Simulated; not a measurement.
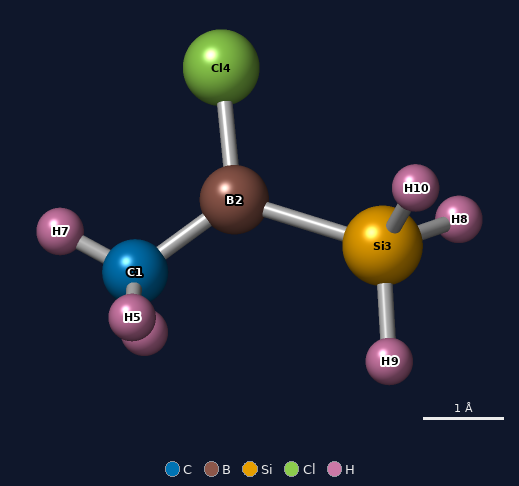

The structure as given in the input (ball-and-stick view, seen at a tilt; atoms are numbered from 1 in the order of the input).

## Single-point calculation, with input and output: CH$_{6}$BClSi

System: CH$_{6}$BClSi.
Method: RKS PBE0-D4/def2-QZVPP.

The geometry comes from this level: PBE0-D4/def2-TZVP.

The program's output
```
Functional definition: PBE0
  name "PBE0"
  cite "Adamo & Barone, J. Chem. Phys. 110, 6158 (1999) doi:10.1063/1.478522"
  cite "Perdew, Burke & Ernzerhof, Phys. Rev. Lett. 77, 3865 (1996) doi:10.1103/PhysRevLett.77.3865"
  parent pbe
  parameter a = 0.25
  parameter kappa = 0.804
  parameter beta = 0.06672455060314922
  exchange = (1 - a)*pbe_x(kappa = kappa, mu = beta*pi^2/3) + a*exact_x
  correlation = pbe_c(beta = beta)
1495 factors; their error is unknown
mean field evaluation 1: about -22197.9930 eV, gradient 5.2e1 eV
mean field evaluation 2: about -22195.3414 eV, gradient 5.8e1 eV
mean field evaluation 4: about -22204.3694 eV, gradient 3.4e0 eV
mean field evaluation 8: about -22204.3939 eV, gradient 2.2e-2 eV
mean field evaluation 16: about -22204.4117 eV, gradient 1.7e-5 eV
mean field -22204.41169803 eV, -815.9970792119 hartree, gradient 1.7e-5 eV, S^2 0.000000; 0 other end points of the search recorded, 0 dependent functions left out
reference -22204.41174111 eV, -815.9970807951 hartree; 24, 24 occupied and 410, 410 virtual orbitals, 1495 factors
Total energy: -22204.58982455 eV, -816.0036252407 hartree
```

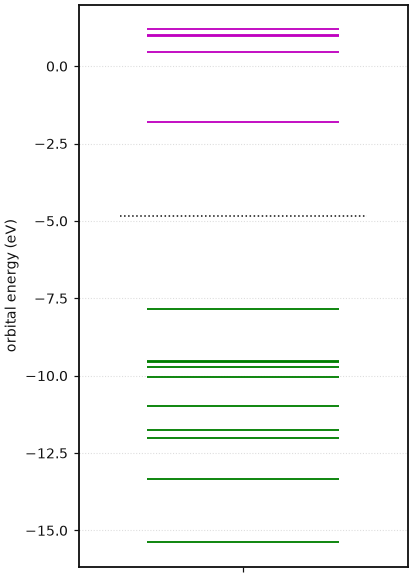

Orbital energies near the frontier; the dotted line parts filled from empty levels, and levels within 0.02 eV of each other stand side by side. Highest filled −7.85 eV, lowest empty −1.81 eV, 6.04 eV apart.

The run was set up as follows.

Input file
```yaml
crystal:
  periodic: [false, false, false]
  atoms:
    - {symbol: C, position_ang: [-0.588371, 1.315542, -0.663439]}
    - {symbol: B, position_ang: [-0.310425, -0.206836, -0.540774]}
    - {symbol: Si, position_ang: [0.767892, -1.065908, 0.944312]}
    - {symbol: Cl, position_ang: [-0.967638, -1.307145, -1.745230]}
    - {symbol: H, position_ang: [0.323408, 1.898295, -0.494706]}
    - {symbol: H, position_ang: [-1.258473, 1.599048, 0.160645]}
    - {symbol: H, position_ang: [-1.052288, 1.620893, -1.602378]}
    - {symbol: H, position_ang: [0.002968, -2.179429, 1.569439]}
    - {symbol: H, position_ang: [1.146301, -0.093225, 2.007258]}
    - {symbol: H, position_ang: [2.019928, -1.632532, 0.367672]}
basis:
  gaussian: {orbitals: "def2-QZVPP.json"}
hamiltonian: {xc: pbe0, dispersion: d4}
output: {orbitals: {seedname: orbitals}}
```

Summary

```tsv
quantity	value
outcome	converged
total energy	−22204.5898 eV
mean-field energy	−22204.4117 eV
dispersion energy	−0.1781 eV
SCF solution under orbital rotations	stable
HOMO	−7.85 eV
LUMO	−1.81 eV
hardware	2 CPU threads, shared host
wall time	36 s (CPU time 39 s)
peak memory	1.3 GiB
```
